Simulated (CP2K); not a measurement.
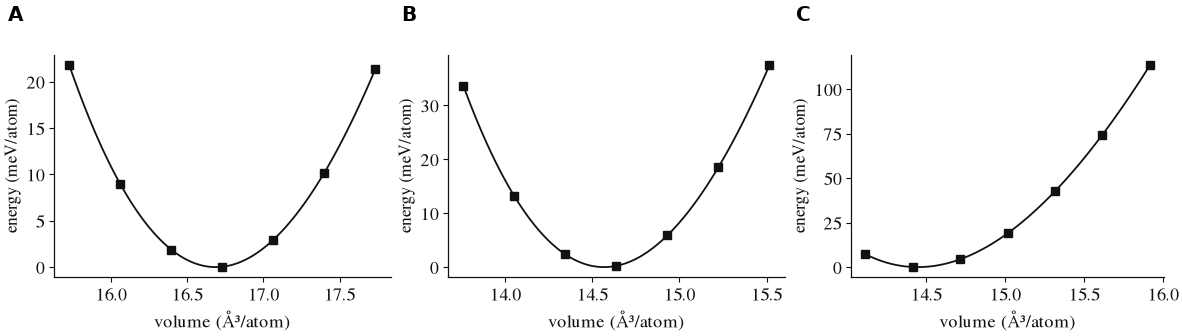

Each panel shows the energy against volume for one of these solids: MoRh, P-6m2 (No. 187); P₂W, Cmc2_1 (No. 36); Ti, Fm-3m (No. 225).

Method: DFT in Gaussian orbitals with a plane-wave density, no spin polarisation; energies at scaled volumes of the given cell, shape and fractions fixed, counted from the fit's minimum, third-order Birch-Murnaghan fit (CP2K 2026.2). Level: PBEsol.

### Which panel belongs to which solid?

A is Ti (energy from 0.04 meV/atom to 21.77 meV/atom, V0 16.69 Å³/atom, B0 115 GPa); B is P₂W (energy from 0.23 meV/atom to 37.43 meV/atom, V0 14.57 Å³/atom, B0 217 GPa); C is MoRh (energy from 0 meV/atom to 113 meV/atom, V0 14.45 Å³/atom, B0 292 GPa).

For MoRh, limits of the calculation: shape and atomic fractions are frozen while scaling, which makes layered, chain and framework solids too stiff.

For P₂W, limits of the calculation: shape and atomic fractions are frozen while scaling, which makes layered, chain and framework solids too stiff.

Run times: 3 timed runs behind this (PBEsol equation of state) took 7.8 to 16 min of wall time each, on 1 to 3 threads of Arm Neoverse V1 or Arm Neoverse V2. The hosts were shared with other jobs.
